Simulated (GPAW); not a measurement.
# Spinning sidebands of ⁷Li in LiMnF₄

LiMnF₄ (space group Pmmn, No. 59). Each Mn ion has spin 2; the little of its spin density that sits at the other nuclei shifts their NMR lines. That density was computed in GPAW with revPBE (U = 3.9 eV on Mn), the atoms as given and all moments parallel, and scaled down to the polarisation that a field gives above the ordering temperature, as S(S + 1)/(T − θ), with θ set to zero, which leaves the size of the shifts rough. The spread of the sidebands comes from the dipole fields of the ions. The spectra are drawn for 11.7 T (193.6 MHz) and 298 K, with lines of a set width; real ones are often much broader and then run together.

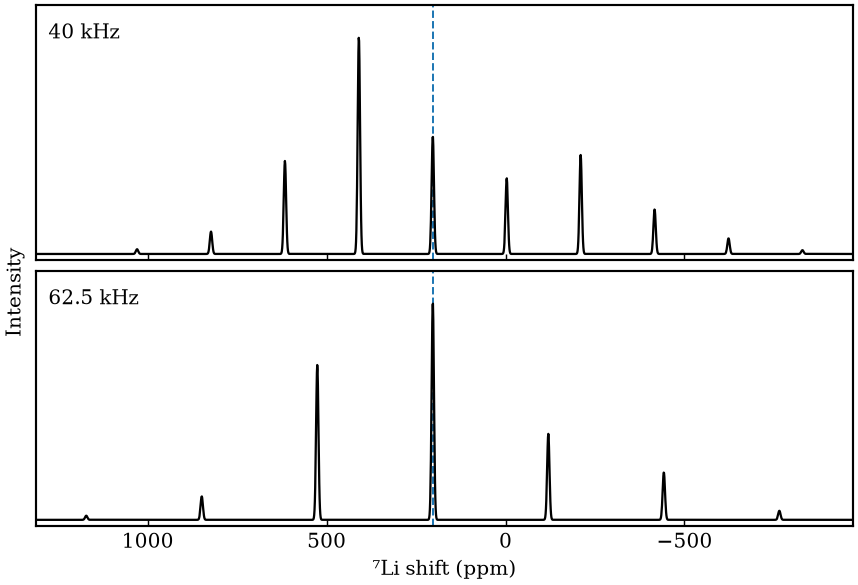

The isotropic line stands at 203 ppm (dashed) in both spectra. All others are sidebands, 207 ppm apart at 40 kHz and 323 ppm at 62.5 kHz, so they move when the rate changes and give themselves away. At 40 kHz a sideband is even stronger than the isotropic line. Orbital shifts and those from an anisotropic g aren't included. Quadrupolar couplings are left out too. Whether LiMnF₄ takes this structure at room conditions isn't tested here.

Measured cost: 65 s on 4 MPI ranks of Arm Neoverse V1, shared host (GPAW, SCF, revPBE+U, spin-polarised, LiMnF4, 12 atoms, k-mesh 3×3×6, cutoff 500 eV).
